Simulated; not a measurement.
# AlN: filled and empty states in two spectra

AlN in the hexagonal space group P6₃mc; a = 3.113 Å and c = 4.981 Å. Calculated with the PBE functional (a plane-wave cutoff of 420 eV and 12 × 12 × 6 k-points); the density of states was taken on 18 × 18 × 10 k-points. Each shell's density of states is weighted with its atomic cross section and broadened (Gaussian of 0.1 eV, Lorentzian of 0.1 eV). The inverse spectrum is the broadened density of empty states without matrix elements.

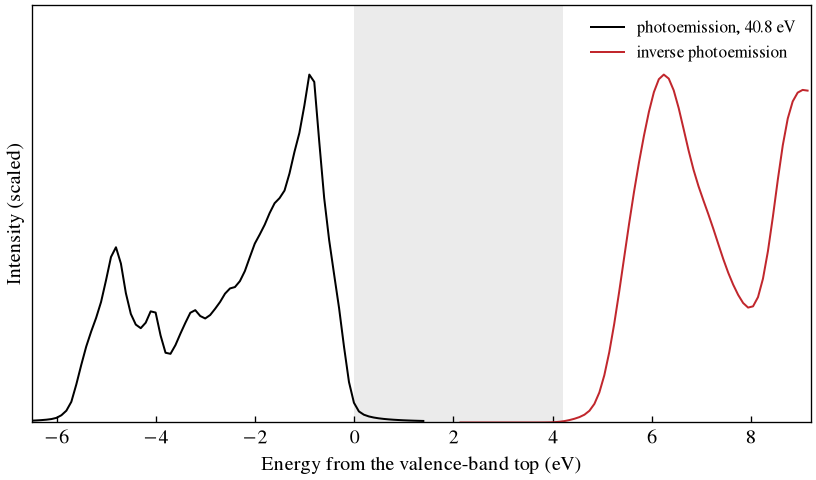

The levels leave a gap of 4.2 eV (shaded). Read at a tenth of each curve's maximum in the plot, the two spectra stand 5.1 eV apart: the photoemission edge lies 0.1 eV below the highest filled state and the inverse spectrum sets in 0.8 eV above the lowest empty state, since few states lie there. By the density of states the highest filled states are almost purely N 2p (91 %).

PBE as a rule gives too small a gap.

Cost of the run (SCF and DOS, PBE, AlN, 4 atoms, k-mesh 12×12×6, cutoff 420 eV, dense mesh 18×18×10): 3.6 s of wall time on 4 threads of Arm Neoverse V2, shared host.
